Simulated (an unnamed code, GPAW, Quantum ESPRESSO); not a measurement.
# Bands by layer and vacuum level of monolayer T-NiS2, part 6 of 7

Wanted: the bands by layer, the work function or ionisation potential, and valence spectra of monolayer T-NiS2.

unnamed code, Quantum ESPRESSO 7.5 and GPAW 26.7.0; DFT, PBEsol, plane-wave PAW, default files, scalar-relativistic (the session's first sound run).

So far, gap on the k-mesh (eV): step 3 (relaxing the atoms, PBEsol) 0.763; step 4 (bands by layer, PBEsol) 0.479; step 5 (Quantum ESPRESSO: self-consistent run) 0.483.

## (9) GPAW, plane waves

This step: DFT, PBEsol, PAW datasets of GPAW, plane waves, scalar-relativistic (GPAW 26.7.0).

GPAW, with its own PAW datasets and plane waves, is a further check on the main run's cell.

Input file run.py:

```python
import json
import numpy as np
from ase import Atoms
from ase.parallel import paropen
from gpaw import GPAW, PW, FermiDirac, Mixer, MixerDif, setup_paths

setup_paths.insert(0, '.')
atoms = Atoms(['S', 'Ni', 'S'],
              cell=[[3.282183, 0.0, -0.0], [-1.641091, 2.842454, -0.0], [-0.0, -0.0, 17.360152]],
              scaled_positions=[[-0.0, 0.0, 0.566878], [0.666667, 0.333333, 0.5], [0.333333, 0.666667, 0.433122]],
              pbc=(True, True, True),
              magmoms=[0.0, 1.0, 0.0])
params = dict(mode=PW(420),
              xc='PBEsol',
              kpts={'size': (12, 12, 1), 'gamma': True},
              occupations=FermiDirac(0.02),
              nbands=-8,
              maxiter=200,
              txt='gs.txt',
              mixer=MixerDif(0.05, 8, 80))
atoms.calc = calc = GPAW(**params)
atoms.get_potential_energy()
ef = calc.get_fermi_level()
nk, ns = len(calc.get_ibz_k_points()), calc.get_number_of_spins()
out = dict(free=atoms.get_potential_energy(force_consistent=True), ef=ef, nel=calc.get_number_of_electrons(), cell=atoms.cell[:], frac=atoms.get_scaled_positions(wrap=False),
           eig=[[calc.get_eigenvalues(k, s) for k in range(nk)] for s in range(ns)], forces=atoms.get_forces(apply_constraint=False), moments=atoms.get_magnetic_moments())
out['v'] = calc.get_electrostatic_potential().mean(axis=(0, 1))
out['site_potential'] = calc.get_atomic_electrostatic_potentials()
dos = calc.dos(shift_fermi_level=False)
e = ef + np.arange(-30, 12, 0.05)
out['e'], out['dos'] = e - ef, dos.raw_dos(e, width=0.12)
kpts = [[0.333333, 0.333333, 0.0], [0.316667, 0.316667, 0.0], [0.3, 0.3, 0.0], [0.283333, 0.283333, 0.0], ..., [0.35, 0.3, 0.0]]  # list cut here
bands = calc.fixed_density(kpts=kpts, symmetry='off', txt='bands.txt', convergence={'bands': -2})
out['band_e'] = [[bands.get_eigenvalues(k, s) for k in range(len(kpts))] for s in range(ns)]
bands.write('bands.gpw', mode='all')
with paropen('out.json', 'w') as f:
    json.dump(out, f, default=lambda a: a.tolist())
```

The run is started by

```sh
$ gpaw-setup -f PBEsol S > setup.log
$ gpaw-setup -f PBEsol Ni > setup.log
$ OMP_NUM_THREADS=1 mpirun -n 4 gpaw python run.py > run.log
```

Numbers of over 12 decimals in the logs are rounded to 6 here.

Output:

```text
__  _  _
 | _ |_)|_||  |
 |__||  | ||/\| - 26.7.0

units:  Angstrom and eV
cores:  4
OpenMP: True

Versions:

Paths:

Git-hashes:

OMP_NUM_THREADS: 1

Environment variables:
  GPAW_CPUPY:          False
  GPAW_DEBUG:          False
  GPAW_MPI_BACKEND:    cgpaw
  GPAW_MPI_OPTIONS:    None
  GPAW_NO_C_EXTENSION: False
  GPAW_NO_GPU_MPI:     False
  GPAW_TRACE:          False
  GPAW_USE_GPUS:       False

Input parameters:
  mode=PW(ecut=420.0),
  kpts=MonkhorstPack(size=(12, 12, 1), gamma=True),
  maxiter=200,
  mixer=Pulay(name='pulay', nmaxold=8, beta=0.05, weight=80, sigma=0.015, g_ss=None),
  nbands=-8,
  occupations=Occupations(name='fermi-dirac', width=0.02, fixmagmom=False),
  xc=XC(name='PBEsol')

Diagonalizing LCAO Hamiltonian
Converting LCAO to pw mode

       S
            Ni
         S

Atoms  # Å, Bohr magnetons
|   | symbol |         x |        y |        z |    initial magnetic moments |
|---|--------|-----------|----------|----------|-----------------------------|
| 0 |      S |  0.000000 | 0.000000 | 9.841088 | ( 0.0000,  0.0000,  0.0000) |
| 1 |     Ni |  1.641093 | 0.947484 | 8.680076 | ( 0.0000,  0.0000,  1.0000) |
| 2 |      S | -0.000001 | 1.894970 | 7.519064 | ( 0.0000,  0.0000,  0.0000) |

Unit cell  # Å
| periodic |         x |         y |         z |   lengths |     angles |
|----------|-----------|-----------|-----------|-----------|------------|
|      yes |  3.282183 |  0.000000 | -0.000000 |  3.282183 |  90.000000 |
|      yes | -1.641091 |  2.842454 | -0.000000 |  3.282183 |  90.000000 |
|      yes | -0.000000 | -0.000000 | 17.360152 | 17.360152 | 119.999991 |

Number of symmetries: 1
Symmetry operations  # r_c * U_cc + t_c -> r_c
|   | kind |            matrix            |
|---|------|------------------------------|
| 0 |  E   |  1, 0, 0,  0, 1, 0,  0, 0, 1 |

BZ-sampling:
  Number of BZ points: 144
  Number of IBZ points: 74

  Monkhorst-Pack size: [12, 12, 1]
  Monkhorst-Pack shift: [0.041667, 0.041667, 0.0]

K-points  # in reciprocal-cell coordinates
|     |                                coordinates |     weight |
|-----|--------------------------------------------|------------|
|   0 | ( -0.00000000,  -0.00000000,   0.00000000) | 0.00694444 |
|   1 | ( -0.00000000,   0.08333333,   0.00000000) | 0.01388889 |
|   2 | ( -0.00000000,   0.16666667,   0.00000000) | 0.01388889 |
|   3 | ( -0.00000000,   0.25000000,   0.00000000) | 0.01388889 |
|   4 | ( -0.00000000,   0.33333333,   0.00000000) | 0.01388889 |
|   5 | ( -0.00000000,   0.41666667,   0.00000000) | 0.01388889 |
|   6 | ( -0.00000000,   0.50000000,   0.00000000) | 0.00694444 |
|   7 | (  0.08333333,  -0.41666667,   0.00000000) | 0.01388889 |
|   8 | (  0.08333333,  -0.33333333,   0.00000000) | 0.01388889 |
|   9 | (  0.08333333,  -0.25000000,   0.00000000) | 0.01388889 |
| ... |                                            |            |
|  73 | (  0.50000000,   0.50000000,   0.00000000) | 0.00694444 |

Plane wave coefficients: 3235
Cutoff: 420.0 eV

Spin-components: 2 (collinear spins)
Bands:           22
Projectors:      16
Spin-degeneracy: 1
Datatype:        complex128

  Storage: CPU
  Wave functions: 168_113_792 bytes (42_028_448 per core)
  Projectors: 87_877_664 bytes (21_969_416 per core)

Parallelization:
  kpt:    4
  domain: 1
  band:   1

Density:
  Valence electrons: 28.0
  Components: 2
  Grid points: [16 16 84]
  Charge: 0.0  # |e|

Potential:
  Grid points: [16 16 84]

species:
  S:
    name:    Sulfur
    Z:       16.0
    valence: 6
    core:    10
    charge:  0.0  # [|e|]
    compensation charges:
      type: gauss
      rc: 0.24  # [Å]
      lmax: 2
    cutoffs:
      filter: 1.77  # [Å]
      core: 1.66  # [Å]
    projectors
    | kind |    occ | energy [eV] | rcut [Å] |
    |------|--------|-------------|----------|
    |   3s |  2.000 |     -17.192 |    0.974 |
    |   3p |  4.000 |      -6.978 |    0.979 |
    |    s |        |      10.020 |    0.974 |
    |    p |        |      20.234 |    0.979 |
    |    d |        |       0.000 |    0.900 |

    Using partial waves for S as LCAO basis

  Ni:
    name:    Nickel
    Z:       28.0
    valence: 16
    core:    12
    charge:  0.0  # [|e|]
    compensation charges:
      type: gauss
      rc: 0.36  # [Å]
      lmax: 2
    cutoffs:
      filter: 2.14  # [Å]
      core: 1.98  # [Å]
    projectors
    | kind |    occ | energy [eV] | rcut [Å] |
    |------|--------|-------------|----------|
    |   4s |  2.000 |      -5.661 |    1.164 |
    |   3p |  6.000 |     -71.261 |    1.207 |
    |   4p |  0.000 |      -1.193 |    1.207 |
    |   3d |  8.000 |      -8.901 |    1.138 |
    |    s |        |      21.550 |    1.164 |
    |    d |        |      18.310 |    1.138 |

    Using partial waves for Ni as LCAO basis

Reference energy: -63012.987490  # eV

eigensolver:
  PPCG
  Converge bands: occupied
  niter=2

density mixing:
  Pulay-Mixer
  Linear mixing parameters: 0.05
  Old densities: 8
  Fourier metric: weight=80, sigma=0.015

occupation numbers:
  Fermi-Dirac:
    width: 0.0200  # eV

poisson solver:
  ecut: 3360.0  # eV

xc functional:
  name: PBEsol with 2 nearest neighbor stencil

convergence criteria:
- Maximum [total energy] change in last 3 cyles: 0.0005 eV / valence electron
- Maximum integral of absolute [dens]ity change: 0.0001 electrons / valence electron
- Maximum integral of absolute [eigenst]ate change: 4e-08 eV^2 / valence electron
maximum number of iterations: 200

SCF iterations
|iter     |      energy | eigst |  dens |  magmom |
|---------|-------------|-------|-------|---------|
|iter:   1|  -17.566730 | +0.42 |       |  +1.0004|
|iter:   2|  -17.454669 | -0.86 | -1.04 |  +0.9504|
|iter:   3|  -17.383367 | -1.68 | -1.11 |  +0.8414|
|iter:   4|  -17.387997 | -2.27 | -1.20 |  +0.5438|
|iter:   5|  -17.415211 | -2.11 | -1.40 |  +0.3284|
|iter:   6|  -17.431784 | -2.40 | -1.62 |  +0.0771|
|iter:   7|  -17.438040 | -2.86 | -2.03 |  -0.0051|
|iter:   8|  -17.441105c| -3.32 | -2.02 |  -0.0266|
|iter:   9|  -17.440810c| -4.40 | -2.54 |  -0.0237|
|iter:  10|  -17.441244c| -4.88 | -2.56 |  -0.0171|
|iter:  11|  -17.441406c| -5.24 | -2.81 |  -0.0074|
|iter:  12|  -17.441461c| -5.71 | -3.12 |  -0.0041|
|iter:  13|  -17.441480c| -5.92 | -3.41 |  -0.0006|
|iter:  14|  -17.441481c| -6.70 | -3.94 |  -0.0002|
|iter:  15|  -17.441482c| -7.43c| -4.09c|  -0.0001|

Converged in 15 steps
Energy contributions relative to reference atoms: (reference = -63012.987490)

Energy contributions:
  Kinetic:          13.606921
  Coulomb:         -11.991176
  Zero:              0.150156
  External:          0.000000
  Xc:              -19.207384
  Entropy:          -0.000000
  Spinorbit:         0.000000
  ----------------------------
  Free energy:     -17.441482
  Extrapolated:    -17.441482

dipole moment: (-5.662481, -8.897225, 0.000007)  # |e|*Ang

Total magnetic moment: (0.000000, 0.000000, -0.000067)

Local magnetic moments
|        x |        y |         z |
|----------|----------|-----------|
| 0.000000 | 0.000000 | -0.000497 |  # S    0
| 0.000000 | 0.000000 |  0.000466 |  # Ni   1
| 0.000000 | 0.000000 | -0.000497 |  # S    2

Fermi level: -1.849
Eigenvalues  # (at kpt = [-0.000, -0.000, 0.000])
| band index |      eig [eV] | occ [0-1] |      eig [eV] | occ [0-1] |
|------------|---------------|-----------|---------------|-----------|
|          0 |       -66.566 |     1.000 |       -66.566 |     1.000 |
|        ... |               |           |               |           |
|          6 |        -6.814 |     1.000 |        -6.813 |     1.000 |
|          7 |        -6.814 |     1.000 |        -6.813 |     1.000 |
|          8 |        -4.810 |     1.000 |        -4.810 |     1.000 |
|          9 |        -4.809 |     1.000 |        -4.809 |     1.000 |
|         10 |        -3.563 |     1.000 |        -3.564 |     1.000 |
|         11 |        -3.004 |     1.000 |        -3.005 |     1.000 |
|         12 |        -2.099 |     1.000 |        -2.099 |     1.000 |
|         13 |        -2.099 |     1.000 |        -2.099 |     1.000 |
|         14 |        -0.094 |     0.000 |        -0.094 |     0.000 |
|         15 |        -0.094 |     0.000 |        -0.094 |     0.000 |
|         16 |         3.051 |     0.000 |         3.052 |     0.000 |
|         17 |         3.231 |     0.000 |         3.231 |     0.000 |
|         18 |         4.040 |     0.000 |         4.041 |     0.000 |
|         19 |         4.173 |     0.000 |         4.173 |     0.000 |
|         20 |         5.733 |     0.000 |         5.733 |     0.000 |
|         21 |         6.177 |     0.000 |         6.177 |     0.000 |

Gap: 0.521 eV
Transition (v -> c):
  (s=0, k=0, n=13, [-0.00, -0.00, 0.00]) -> (s=0, k=39, n=14, [0.25, 0.25, 0.00])
Direct/indirect transitions are different
Direct gap: 1.188 eV
Transition at: (s=0, k=34, n=13, [0.25, -0.17, 0.00])

Forces  # eV/Ang
|        x |        y |        z |
|----------|----------|----------|
| -0.00001 | -0.00013 |  0.16293 |  # S    0
| -0.00005 |  0.00003 | -0.00004 |  # Ni   1
|  0.00009 |  0.00012 | -0.16275 |  # S    2

  Init:     1.167  # ╸
  Forces:   0.245  #

Max RSS: 330.625  # MiB
```

This step gave:

| Property | Result |
| --- | --- |
| free energy | -17.44 eV |
| Fermi energy | -1.849 eV |
| absolute magnetization | 0 μB |
| gap on the k-mesh | 0.5209 eV |
| ionisation potential, upper face | 5.7 eV |
| upper vacuum level less the lowest empty level (Kohn–Sham affinity) | 5.179 eV |
| ionisation potential, lower face | 5.7 eV |

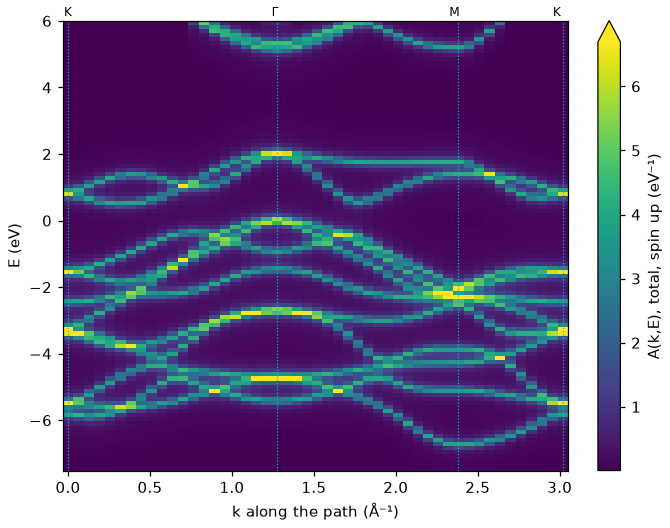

A(k,E), total, spin up over k along the path and E. Zero: valence-band maximum.

Peaks of A(k,E) at the labelled points: for each region the eleven nearest the zero at most, each over 6 % of that point's highest, and the highest may be left out; weight and spread sum the levels within three half widths or 0.3 eV, so near peaks share levels. Peaks of the spectral function, the first 40 of 70 rows:

```csv
point,weight on,E (eV),A (1/eV),weight near the peak,rms spread of levels (eV)
K,total,-5.81,8.736,2,0
K,total,-5.49,16.32,4,0
K,total,-3.33,18.77,6,0.053
K,total,-2.45,8.247,2,0
K,total,-1.53,15.85,4,0
K,total,0.83,15.94,4,0
K,top,-5.81,0.459,0.101,0
K,top,-5.49,1.104,0.272,0
K,top,-3.33,3.16,0.929,0.046
K,top,-1.53,2.255,0.571,0
K,top,0.83,2.811,0.706,0
K,middle,-5.81,2.357,0.538,0
K,middle,-5.49,4.443,1.089,0
K,middle,-3.35,5.883,1.586,0.034
K,middle,-2.45,4.906,1.216,0
K,middle,-1.53,6.598,1.666,0
K,middle,0.83,3.149,0.788,0
Γ,total,-5.41,8.105,2,0
Γ,total,-4.71,16.02,4,0
Γ,total,-2.71,16.02,4,0.001
Γ,total,-1.47,8.21,2,0
Γ,total,-0.91,8.267,2,0.001
Γ,total,0.01,15.81,4,0
Γ,total,2.01,15.91,4,0
Γ,total,5.15,9.343,4,0.09
Γ,total,5.33,9.373,4,0.09
Γ,top,-5.41,1.51,0.382,0
Γ,top,-4.71,0.283,0.066,0
Γ,top,-1.47,1.598,0.394,0
Γ,top,-0.91,1.801,0.444,0.001
Γ,top,-0.01,0.966,0.241,0
Γ,top,2.01,1.372,0.344,0
Γ,top,5.15,2.681,1.123,0.09
Γ,top,5.33,2.548,1.123,0.09
Γ,middle,-5.41,2.974,0.725,0
Γ,middle,-4.71,8.51,2.13,0
Γ,middle,-2.71,10.74,2.693,0.001
Γ,middle,-1.47,1.692,0.4,0
Γ,middle,-0.91,2.565,0.627,0.001
Γ,middle,0.01,2.683,0.675,0
```

From the valence-band maximum. Table of planar mean, electrostatic potential by z:

```csv
z (Å),"planar mean, electrostatic potential (eV)"
0,5.70
1,5.70
2,5.70
3,5.70
4,5.70
5,5.68
6,5.26
7,-3.43
8,-8.80
9,-8.71
10,-14.9
11,4.36
12,5.64
13,5.70
14,5.70
15,5.70
16,5.70
17,5.70
```

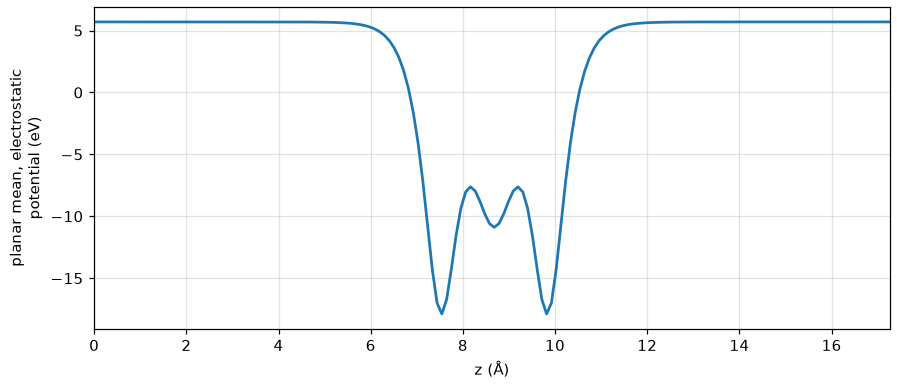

Planar mean, electrostatic potential, plotted against z.

The DOS has structure finer than the step of the table below, so its rows give means over 1 eV, whole bins alone (the curve runs from -16.4 to 7.4 eV). Peaks (eV: height): -12.3: 6.39, -5.1: 4.72, -4.4: 4.67, -3.9: 4.20, -2.2: 6.67, 0.8: 3.85, 1.4: 4.52.

DOS against E, zero at the valence-band maximum; means over each step:

```csv
E (eV),DOS (states/eV/cell)
-15,0.370
-14,0.654
-13,1.20
-12,1.78
-11,0
-10,0
-9,0
-8,0
-7,0.232
-6,1.32
-5,3.18
-4,3.33
-3,2.30
-2,4.45
-1,2.53
0,0.711
1,2.93
2,1.01
3,0
4,0
5,0.372
6,1.85
```

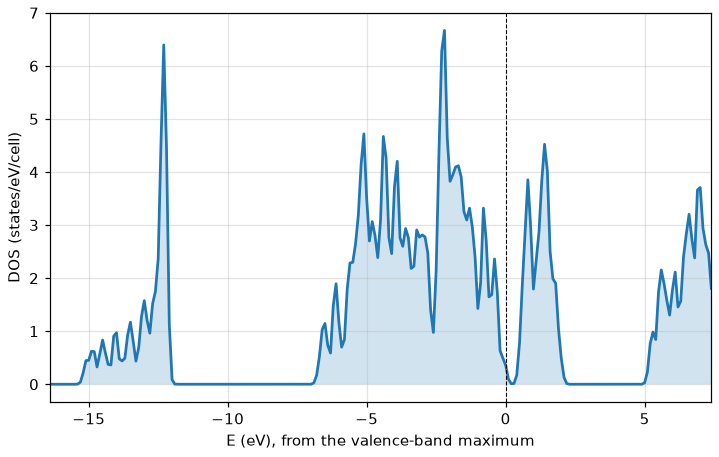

DOS against E.

Levels are drawn here with a half width of 0.08 eV, so heights of A(k,E) don't compare between steps with other widths.

[end of part 6 of 7]

[Logs are printed without paths, hosts, clocks, repeated set-up lines and the standing remarks that a program may print on its own settings, such as how far it seeks lower states.]

[Hosts, paths, dates, database ids (printed as entryN), source tags and the programs' standing remarks are cut or masked in the printed files.]

[Maps of the electrostatic potential energy from the unnamed code leave out the sawtooth potential of an applied field or a dipole correction, so their vacuum need not be flat; work functions include it.]
